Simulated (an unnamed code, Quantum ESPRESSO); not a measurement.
# Bands by layer and vacuum level of monolayer H-MoTe2

How far below the vacuum do the levels of monolayer H-MoTe2 lie, and where along the normal do they sit?

What experiments report for this system:
- Band energy, valence band maximum at K minus valence band top at Gamma: 0.615 eV (ARPES (He I, 21.2 eV); pristine exfoliated monolayer, measured at 30-40 K). “Direct Measurement of the Electronic Structure and band gap nature of atomic-layer-thick 2H-MoTe2”, 2020, arxiv:2001.05894.
- Spin–orbit splitting, valence band spin splitting at K: 212 meV (ARPES, Gaussian fit of EDC; pristine exfoliated monolayer, measured at 30-40 K). “Direct Measurement of the Electronic Structure and band gap nature of atomic-layer-thick 2H-MoTe2”, 2020, arxiv:2001.05894.

Main program and level: the unnamed code and Quantum ESPRESSO 7.5; DFT, PBE, plane-wave PAW, default files, scalar-relativistic, in the first sound run; inputs show where later runs differ.

## (1) Starting point

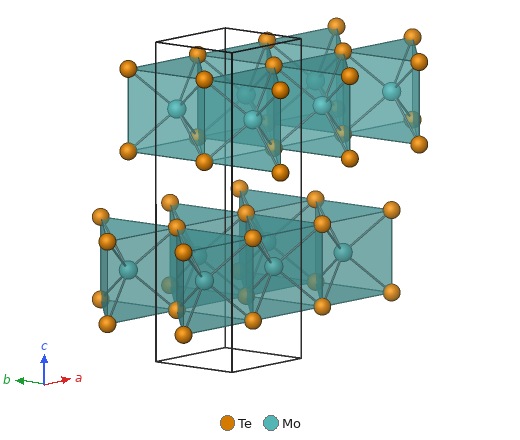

Start, viewed from a free direction; tellurium orange, molybdenum teal. 3×2×1 cells are drawn. Some periodic images of atoms are drawn too.

## (2) The crystal that the slab is cut from

The crystal itself, as given and without relaxation, is the reference for what the surface changes.

input.yaml reads:

```yaml
crystal:
  lattice:
    - [3.5182, 0.0, 0.0]
    - [-1.7591, 3.0468505756, 0.0]
    - [0.0, 0.0, 13.9736]
  atoms:
    - { symbol: Te, position: [0.6666666667, 0.3333333333, 0.379] }
    - { symbol: Te, position: [0.3333333333, 0.6666666667, 0.879] }
    - { symbol: Te, position: [0.6666666667, 0.3333333333, 0.121] }
    - { symbol: Te, position: [0.3333333333, 0.6666666667, 0.621] }
    - { symbol: Mo, position: [0.6666666667, 0.3333333333, 0.75] }
    - { symbol: Mo, position: [0.3333333333, 0.6666666667, 0.25] }
kpoints:
  mp_grid: { grid: [12, 12, 2] }
scf:
  occupations: { method: fermi_dirac, width: 0.02 }
  n_extra_bands: 12
hamiltonian:
  xc: pbe
  pseudopotentials: { kind: paw }
output:
  forces: true
  stress: true
  efg: { contact_densities: true }
  dos:
    projected: true
    de: 0.05
    e_range: [-30, 12]
    nscf_kmesh: { grid: [12, 12, 4] }
```

Launch:

```bash
dft run input.yaml --threads 8 --pin off --max-ram 14336MiB --backend cpu --events-out ev --progress --plain --runs-dir out
```

Numbers of over 12 decimals in the logs are rounded to 6 here.

What it wrote:

```text
scf.n_extra_bands = 12 over 46 filled bands (N_el = 92.0): the run solves 58 bands
Mo, Te: output.efg is read without spin–orbit coupling, which moves field gradients at and beside such atoms by some per cent and up to a factor of two; PAW files take it under magnetization.noncollinear and magnetization.spin_orbit
Engine: dft, aarch64-unknown-linux-gnu
Pseudopotentials: kind: paw
Pseudopotential: Te, paw, valence charge 16, recommended cutoff 420 eV (normal), Te.paw
Pseudopotential: Mo, paw, valence charge 14, recommended cutoff 420 eV (normal), Mo.paw
Functional definition: PBE
  parameter kappa = 0.804
  parameter beta = 0.066725
  exchange = pbe_x(kappa = kappa, mu = beta*pi^2/3)
  correlation = pbe_c(beta = beta)
Crystal: 6 atoms, lattice volume = 149.789 Å³
Basis set: ecut = 420 eV, 2909 PW (Γ), exchange–correlation on 48×48×192 points (8 copies of the dense FFT grid, shifted against one another)
Bands: 58, of which v1, the nominal top of the filled ones, is band 46 counted from 1 (45 counted from 0)
Symmetry: 24 space group operations
Space group: P63/mmc (ITA 194), of the structure as read, at distance tolerance 5.3e-5 Å
k-points: 38 of 288
Non-local potential: Te, projectors of the file, l = 0: 2, l = 1: 2, l = 2: 2, l = 3: 2
Non-local potential: Mo, projectors of the file, l = 0: 3, l = 1: 2, l = 2: 2, l = 3: 1
PAW form: soft (Blöchl's): semilocal exchange-correlation on the pseudo side does not see the compensation charge
PAW one-centre angular grid: Te, 590 points (default); XC on 64 Gauss nodes
PAW one-centre angular grid: Mo, 590 points (default); XC on 64 Gauss nodes
Initial density: superposition of atomic densities (neutral atoms: chi_scale 0, normalization atom), corrected by the library's trained network
Initial wavefunctions: pseudopotential atomic-orbital guess
Functional: x = pbe(κ = 0.804, μ = 0.219515), c = pbe(β = 0.066725)
SCF iter   1: F=—  HF=-37833.382039 eV  |F-HF|=—  |Δ(HF+E_count)|=         —  Δρ=4.19e-3  dr2=8.83e-3  ethr=1.77e-3  ⟨swp⟩=7.4  Hψ=8694  notcnv=0  defer=5
preconditioner: auto → Resta (q_TF=auto, 2.515 Å⁻¹)  ε∞=6.0  [insulator: Δε(μ)=0.767 eV  Ē_g=8.129 eV  σ=0.020 eV  W_gap=1.00  n_scr=52 (ndim 8)  ℏωp=18.2 eV  f_vac=0.021  D(μ)=0.00/eV (n_scr^D=0)  ε∞_Penn≈6.0]
SCF iter   2: F=—  HF=-37833.390251 eV  |F-HF|=—  |Δ(HF+E_count)|=   8.21e-3  Δρ=2.47e-3  dr2=3.15e-3  ethr=9.60e-6  ⟨swp⟩=2.0  Hψ=3506  notcnv=0  defer=180
SCF iter   3: F=—  HF=-37833.394200 eV  |F-HF|=—  |Δ(HF+E_count)|=   3.95e-3  Δρ=1.05e-3  dr2=2.62e-3  ethr=3.42e-6  ⟨swp⟩=2.0  Hψ=2848  notcnv=0  defer=180
SCF iter   4: F=—  HF=-37833.394490 eV  |F-HF|=—  |Δ(HF+E_count)|=   2.91e-4  Δρ=1.17e-4  dr2=1.76e-5  ethr=2.85e-6  ⟨swp⟩=2.0  Hψ=2536  notcnv=0  defer=180
SCF iter   5: F=—  HF=-37833.394568 eV  |F-HF|=—  |Δ(HF+E_count)|=   7.78e-5  Δρ=5.14e-5  dr2=4.32e-6  ethr=1.92e-8  ⟨swp⟩=3.0  Hψ=3914  notcnv=0  defer=180
SCF iter   6: F=—  HF=-37833.394578 eV  |F-HF|=—  |Δ(HF+E_count)|=   9.40e-6  Δρ=1.21e-5  dr2=2.94e-7  ethr=4.70e-9  ⟨swp⟩=2.0  Hψ=2702  notcnv=0  defer=180
SCF iter   7: F=-37833.394578 eV  HF=-37833.394578 eV  |F-HF|=1.17e-8  |Δ(HF+E_count)|=   3.49e-7  Δρ=4.15e-6  dr2=3.51e-8  ethr=1.09e-10  ⟨swp⟩=11.2  Hψ=9204  notcnv=0
SCF 1 converged in 7 iterations: F = -37833.394578 eV  dr2 = 3.51e-8
  greatest PAW one-centre occupation: 0.998 electrons in one spin orbital (limit 2), on the Mo atom at site 5 (counted from 0), in its partial waves of l = 0
NSCF: frozen V_eff on 57 k-points
SCF converged after 7 iterations
Free energy (F): -37833.394578 eV
Harris-Foulkes:  -37833.394578 eV  (|F-HF|=1.17e-8)
Internal energy: -37833.394578 eV  (E = F + TS)
E sigma→0 (E₀):  -37833.394578 eV
Fermi energy:    12.834899 eV
--- Per-component energies (eV) ---
  E_band       = -1144.060618
  E_kinetic    = 1609.781029
  E_local      = -7394.326259  (includes V_loc(G=0)·N_el)
  E_nonlocal   = -952.598869
  E_hartree    = 4140.466077
  E_xc         = -866.129645
  E_vxc        = -877.432906  (∫ρ·V_xc dr)
  E_paw        = -25053.964696  (= ΣΔE_a)
  E_vpaw       = -1810.418249  (= ΣTr[D̂ρ^β])
  E_aug_tail   = -0.000600  (compensation charges beyond the density's cutoff)
  E_ewald      = -9316.621616
  E_smearing   = -0.000000  (= −TS)
  E_closure    = 0.000000  (closes the sum)
  Σ components = -37833.394578   (vs F -37833.394578, Δ=0.00e0)
--- Forces (eV/Å), atoms counted from 1 ---
  atom   1  Te    -0.00000000    -0.00000000     0.17462106
  atom   2  Te    -0.00000000     0.00000000     0.17462106
  atom   3  Te    -0.00000000    -0.00000000    -0.17462106
  atom   4  Te     0.00000000     0.00000000    -0.17462106
  atom   5  Mo     0.00000000    -0.00000000     0.00000000
  atom   6  Mo     0.00000000     0.00000000     0.00000000
  max |Σ_I F_I| component: 5.55e-17 eV/Å
--- Stress (GPa, compression-positive) ---
        2.702742      -0.000000       0.000000
        0.000000       2.702742       0.000000
        0.000000       0.000000       3.381555
  P = ⅓ Tr σ = 2.9290 GPa (29.290 kbar)
--- PAW observables at the nuclei: V_zz in 10²¹ V/m², potentials from the cell's mean, atoms counted from 1 ---
  atom   1  Te V_zz =   -18.659819   η = 0.0000   by run symmetry: allowed
            electrostatic potential = -8651.840502 V   contact ρ = 1468739.223946 e/Å³
  atom   2  Te V_zz =   -18.659819   η = 0.0000   by run symmetry: allowed
            electrostatic potential = -8651.840502 V   contact ρ = 1468739.223946 e/Å³
  atom   3  Te V_zz =   -18.659819   η = 0.0000   by run symmetry: allowed
            electrostatic potential = -8651.840502 V   contact ρ = 1468739.223946 e/Å³
  atom   4  Te V_zz =   -18.659819   η = 0.0000   by run symmetry: allowed
            electrostatic potential = -8651.840502 V   contact ρ = 1468739.223946 e/Å³
  atom   5  Mo V_zz =    -6.761629   η = 0.0000   by run symmetry: allowed
            electrostatic potential = -6354.272597 V   contact ρ = 595242.868327 e/Å³
  atom   6  Mo V_zz =    -6.761629   η = 0.0000   by run symmetry: allowed
            electrostatic potential = -6354.272597 V   contact ρ = 595242.868327 e/Å³
--- Band table (eV; the first three rows and the last of 38) ---
  k-point 0: bands = [... 42 lower, 11.4638, 11.4638, 12.1535, 12.4780, 15.3792, 15.3792, 15.5121, 15.5121, ... 8 higher]
  k-point 1: bands = [... 42 lower, 11.4462, 11.4462, 12.3965, 12.3965, 15.4169, 15.4169, 15.4169, 15.4169, ... 8 higher]
  k-point 2: bands = [... 42 lower, 11.4408, 11.4543, 12.3437, 12.3773, 15.0207, 15.1271, 15.1648, 15.2922, ... 8 higher]
  k-point 37: bands = [... 42 lower, 10.4831, 10.4831, 12.2661, 12.2661, 13.4573, 13.4573, 14.1038, 14.1038, ... 8 higher]
```

Elapsed: 11 s, on 8 threads of Arm Neoverse N1, shared host; peak memory 0.89 GiB; 77 s of CPU time.

Numbers from this step:

- free energy: -37833.3946 eV
- Fermi energy: 12.83 eV
- symmetry operations: 24
- pressure: 2.929 GPa
- gap on the k-mesh: 0.7600 eV
- zero of energy: valence-band maximum
- share of occupied states in no projected shell: 0.0109 of the occupied states in the window

The spectra weight each projected shell by its atomic cross section (Dirac–Hartree–Slater) and angular factor, for unpolarised light with the analyser at 45° from the beam. Broadening, on top of any smearing of the DOS itself: a Gaussian of 0.1 eV and a Lorentzian of 0.2 eV plus 0.03 times the binding energy (full widths), Fermi edge at 77 K. Curves are cut 10 eV under the photon energy, above any shell that the free atom's threshold puts out of reach, or at the lower edge of the window: 11.2 eV at 21.2 eV, 14.5 eV at 100 eV, 14.5 eV at 900 eV, 14.5 eV at 1486.7 eV and 14.5 eV at 5950 eV. Dipole terms alone, which is rough above 3 keV; no background, satellites or final-state effects.

How the area divides among the shells (%):

| shell | 21.2 eV | 100 eV | 900 eV | 1486.7 eV | 5950 eV |
| --- | --- | --- | --- | --- | --- |
| Te 5s | 0.2 | 27.5 | 17.6 | 22.1 | 40.1 |
| Te 5p | 24.0 | 39.3 | 31.1 | 38.4 | 48.5 |
| Mo 4d | 75.7 | 31.0 | 50.2 | 38.2 | 9.6 |

## (3) Relaxation

System of this step: Te2Mo. The cell holds 3 atoms: 2 Te and 1 Mo. Its edges and angles: a = 3.518 Å, b = 3.518 Å, c = 18.605 Å, α = 90.0°, β = 90.0°, γ = 120.0°. It derives from Te2Mo. How the cell was made: sheets cut from a layered crystal; 1 sheet. Regions: L1, 1 atom (1 Te); L2, 1 atom (1 Mo); L3, 1 atom (1 Te). Vacuum lies along c.

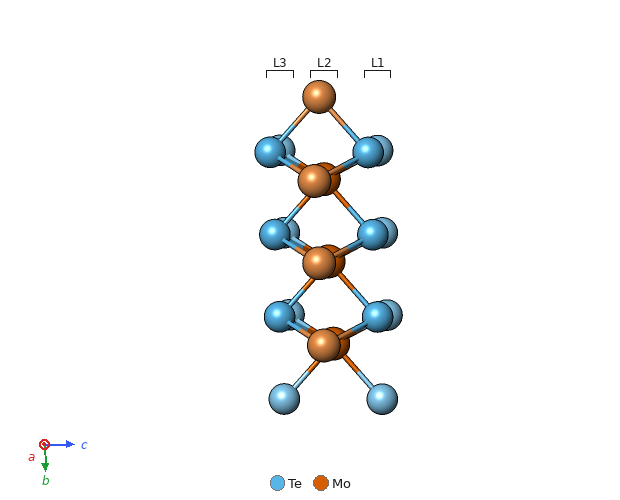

The cell of this step (tellurium blue, molybdenum orange). 1×3×1 cells are drawn. Some periodic images of atoms are drawn too.

Levels and vacuum steps follow bond lengths, so the atoms are relaxed first. A dispersion term is on.

input.yaml reads:

```yaml
crystal:
  lattice:
    - [3.5182, 0.0, 0.0]
    - [-1.7591, 3.046850576, 0.0]
    - [0.0, 0.0, 18.6051888]
  atoms:
    - { symbol: Te, position: [0.666666667, 0.333333333, 0.596886649] }
    - { symbol: Mo, position: [0.333333333, 0.666666667, 0.5] }
    - { symbol: Te, position: [0.666666667, 0.333333333, 0.403113351] }
kpoints:
  mp_grid: { grid: [6, 6, 1] }
scf:
  occupations: { method: fermi_dirac, width: 0.02 }
  n_extra_bands: 8
hamiltonian:
  xc: pbe
  pseudopotentials: { kind: paw }
  dispersion: d3bj
output:
  forces: true
  write_potential: true
  volumetric_format: []
relax:
  f_tol: 0.03
  max_steps: 45
```

What it wrote:

```text
[...]
Crystal: 3 atoms, lattice volume = 199.437 Å³
Basis set: ecut = 420 eV, 3873 PW (Γ), exchange–correlation on 48×48×250 points (8 copies of the dense FFT grid, shifted against one another)
Bands: 31, of which v1, the nominal top of the filled ones, is band 23 counted from 1 (22 counted from 0)
Symmetry: 12 space group operations
[...]
k-points: 7 of 36 (time reversal used)
[...]
SCF iter   1: F=—  HF=-18917.907285 eV  |F-HF|=—  |Δ(HF+E_count)|=         —  Δρ=3.03e-3  dr2=6.69e-3  ethr=1.77e-3  ⟨swp⟩=9.9  Hψ=1118  notcnv=0
[...]
SCF iter   6: F=-18917.914319 eV  HF=-18917.914318 eV  |F-HF|=3.60e-7  |Δ(HF+E_count)|=   7.01e-6  Δρ=1.22e-5  dr2=5.12e-7  ethr=1.21e-8  ⟨swp⟩=9.9  Hψ=1592  notcnv=0
SCF 1 converged in 6 iterations: F = -18917.914319 eV  dr2 = 5.12e-7
[...]
relax step   1: F+E_penalty+E_count = -18917.91431886 eV  Δ(F+E_penalty+E_count) = +0.000e0 eV  max|allowed force component| = 1.279e-1 eV/Å  Δτ_max = 0.0000 Å  (6 SCF iters, dr2 threshold 2.25e-5 eV, accepted)
[...]
iter 1 solved again at ethr=2.20e-5 eV; its pass at ethr=3.10e-3 eV (dr2=1.01e-2 eV) is discarded
[...]
SCF iter   5: F=-18917.906729 eV  HF=-18917.906729 eV  |F-HF|=1.80e-7  |Δ(HF+E_count)|=   1.49e-6  Δρ=2.09e-5  dr2=9.92e-7  ethr=2.22e-9  ⟨swp⟩=9.9  Hψ=1550  notcnv=0
SCF 2 converged in 5 iterations: F = -18917.906729 eV  dr2 = 9.92e-7
relax step   2: F+E_penalty+E_count = -18917.90672910 eV  Δ(F+E_penalty+E_count) = +7.590e-3 eV  max|allowed force component| = 3.389e-1 eV/Å  Δτ_max = 0.0348 Å  (5 SCF iters, dr2 threshold 1.02e-6 eV, rejected (line search))
SCF iter   1: F=—  HF=-18917.916239 eV  |F-HF|=—  |Δ(HF+E_count)|=         —  Δρ=1.18e-3  dr2=4.79e-3  ethr=1.07e-4  ⟨swp⟩=4.9  Hψ=532  notcnv=0  defer=18
[...]
SCF iter   6: F=-18917.915490 eV  HF=-18917.915490 eV  |F-HF|=1.58e-8  |Δ(HF+E_count)|=   1.56e-7  Δρ=3.24e-6  dr2=4.53e-8  ethr=2.17e-10  ⟨swp⟩=10.4  Hψ=1403  notcnv=0
SCF 3 converged in 6 iterations: F = -18917.915490 eV  dr2 = 4.53e-8
relax step   3: F+E_penalty+E_count = -18917.91549038 eV  Δ(F+E_penalty+E_count) = -1.172e-3 eV  max|allowed force component| = 4.361e-3 eV/Å  Δτ_max = 0.0095 Å  (6 SCF iters, accepted)
NSCF: frozen V_eff on 7 k-points
the band table was solved once a step of the walk had ended and its energy, with any forces and stress, was formed, with the checks that follow a solve (1379 applications of the Hamiltonian). They found nothing against the state; the energy, forces and stress were not computed again (output.eigenvalues in the input reference)
WARN: The output density's exchange-correlation potential varies sharply where the density is thin. Do not read a vacuum level from v_tot or v_xc, or from such a field of the output density. On a cell that repeats whose density bears no net charge and no dipole along the vacuum's axis use v_es (v_loc + v_h of the components); under efield.dipole_correction with no amplitude use v_es + v_field, which holds any externa [...]
SCF converged after 6 iterations
Free energy (F): -18917.915490 eV
[...]
Internal energy: -18917.915490 eV  (E = F + TS)
E sigma→0 (E₀):  -18917.915490 eV
Fermi energy:    2.186604 eV
[...]
--- Forces (eV/Å), atoms counted from 1 ---
  atom   1  Te     0.00000000    -0.00000000    -0.00436140
  atom   2  Mo     0.00000000     0.00000000     0.00000000
  atom   3  Te     0.00000000    -0.00000000     0.00436140
  max |Σ_I F_I| component: 4.63e-18 eV/Å
--- Band table (eV; the first three rows and the last of 7) ---
  k-point 0: bands = [... 19 lower, -0.0060, 0.7690, 0.7690, 1.0702, 4.7632, 4.7632, 5.0392, 5.0392, ... 4 higher]
  k-point 1: bands = [... 19 lower, 0.3029, 0.3233, 0.7711, 1.0012, 3.5877, 3.8293, 4.3396, 5.0141, ... 4 higher]
  k-point 2: bands = [... 19 lower, -0.3750, 0.1039, 0.6167, 0.9910, 3.0800, 3.3964, 4.2748, 5.2621, ... 4 higher]
  k-point 6: bands = [... 19 lower, -1.3887, -1.3176, -0.1678, 1.6101, 2.7632, 3.4493, 4.1878, 5.7319, ... 4 higher]
--- Relaxed structure (3 steps of the walk, 2 accepted, 0 SCFs on fresh bases) ---
  F+E_penalty+E_count = -18917.91549038 eV   max|allowed force component| = 4.361e-3 eV/Å
  atoms:
    - { symbol: Te, position: [0.666667, 0.333333, 0.597399] }
    - { symbol: Mo, position: [0.333333, 0.666667, 0.5] }
    - { symbol: Te, position: [0.666667, 0.333333, 0.402601] }
```

Elapsed: 3 s, on 8 threads; peak memory 0.57 GiB; 20 s of CPU time.

The steps of the relaxation:

| step | energy less that of the first step (eV) | largest force component (eV/Å) |
| --- | --- | --- |
| 1 | 0.0000 | 0.1279 |
| 2 | 0.0076 | 0.3389 |
| 3 | -0.0012 | 0.0044 |

Relaxation step 2 was tried and not accepted.

The run keeps the 12 symmetry operations that it works with, so distortions that break them were not tested.

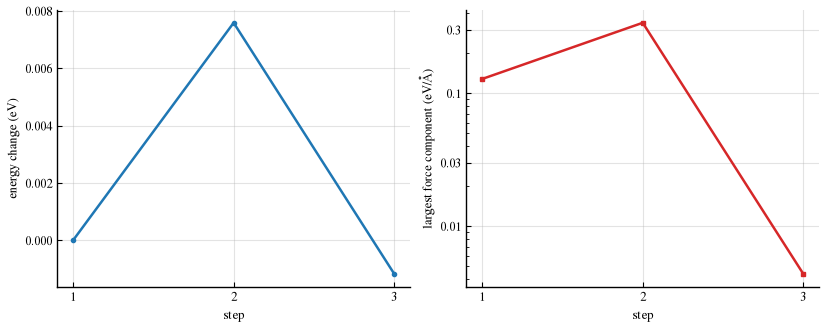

Energy and largest force along the relaxation.

Final coordinates:

```xyz
3
Lattice="3.5182 0.0000 0.0000 -1.7591 3.0469 0.0000 0.0000 0.0000 18.6052" Properties=species:S:1:pos:R:3
Te    1.7591    1.0156   11.1147
Mo    0.0000    2.0312    9.3026
Te    1.7591    1.0156    7.4905
```

A gap read on the k-mesh alone can miss the band edges.

This step gave:

* free energy: -18917.9155 eV
* Fermi energy: 2.187 eV
* symmetry operations: 12
* gap on the k-mesh: 1.153 eV
* ionisation potential, upper face: 4.840 eV
* upper vacuum level less the lowest empty level (Kohn–Sham affinity): 3.688 eV
* ionisation potential, lower face: 4.840 eV

The relaxation ends 0.4 meV an atom lower, with a largest force component of 0.0044 eV/Å.

(Part 1 of 6 ends here.)

[Logs are printed without paths, hosts, clocks, repeated set-up lines and the standing remarks that a program may print on its own settings, such as how far it seeks lower states.]

[Hosts, paths, dates, database ids (printed as entryN), source tags and the programs' standing remarks are cut or masked in the printed files.]

[Maps of the electrostatic potential energy from the unnamed code leave out the sawtooth potential of an applied field or a dipole correction, so their vacuum need not be flat; work functions include it.]
